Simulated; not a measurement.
# Counting the atoms in a cell of CaSn

CaSn, orthorhombic, space group Cmcm (No. 63), a = 4.734 Å, b = 11.461 Å and c = 4.326 Å. Cell and atoms were relaxed with PBEsol.

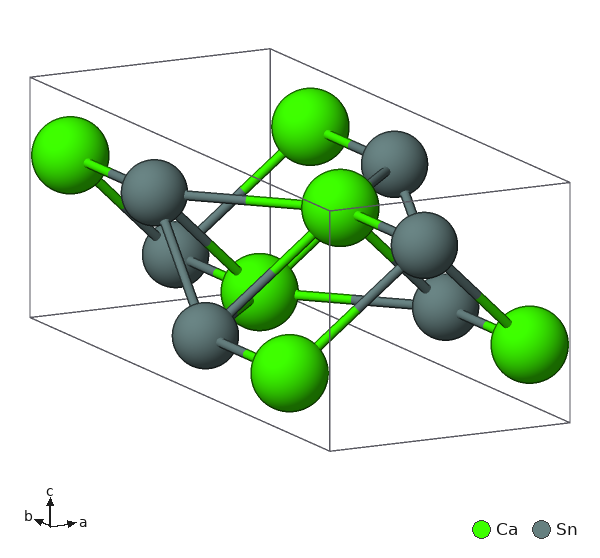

The picture shows more atoms than one cell owns: a corner is shared by eight cells, an edge by four and a face by two. That gives:

| element | place | drawn | share of each | atoms |
| --- | --- | --- | --- | --- |
| Ca | on a face | 4 | 1/2 | 2 |
| Ca | inside | 2 | 1 | 2 |
| Sn | on a face | 4 | 1/2 | 2 |
| Sn | inside | 2 | 1 | 2 |

So the cell holds 4 Ca and 4 Sn, which is four formula units of CaSn.

Its volume is 234.68 Å³ and the atoms in it weigh 635.15 u, so the density is 635.15 × 1.6605 / 234.68 = 4.49 g/cm³.

Run time: 3 min on 4 threads of Arm Neoverse N1, shared host (cell relaxation, PBEsol, CaSn, 4 atoms, k-mesh 12×12×12, cutoff 420 eV).
